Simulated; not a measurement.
# Mg: crystal structure

Mg, tetragonal, space group I4/mmm (No. 139); a = 3.644 Å and c = 3.396 Å. The picture shows the structure after relaxing cell and atoms with PBEsol.

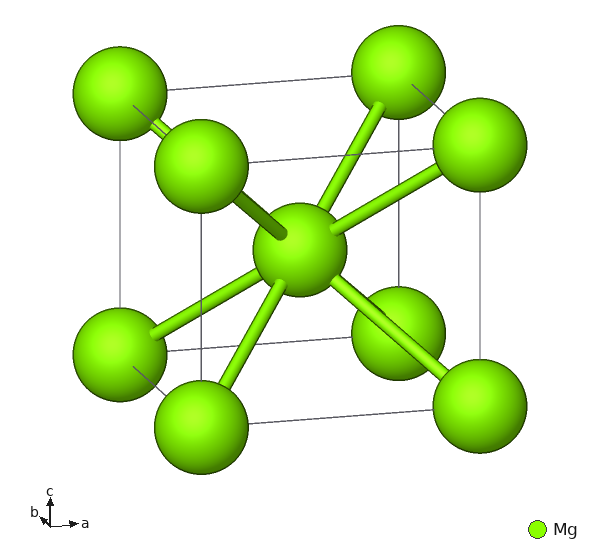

The picture shows more atoms than one cell owns: a corner is shared by eight cells, an edge by four and a face by two. That gives:

| element | place | drawn | share of each | atoms |
| --- | --- | --- | --- | --- |
| Mg | at a corner | 8 | 1/8 | 1 |
| Mg | inside | 1 | 1 | 1 |

So the cell holds 2 Mg.

Its volume is 45.10 Å³ and the atoms in it weigh 48.61 u, so the density is 48.61 × 1.6605 / 45.10 = 1.79 g/cm³.

Mg normally takes another structure (P6₃/mmc).

The underlying crystal structure is not the ambient form of Mg, or its cell was measured under non-ambient conditions.

Run time: 2.1 s on 4 threads of AMD EPYC 9R45 (Zen 5), shared host (cell relaxation, PBEsol, Mg, 1 atom, k-mesh 16×16×16, cutoff 420 eV).
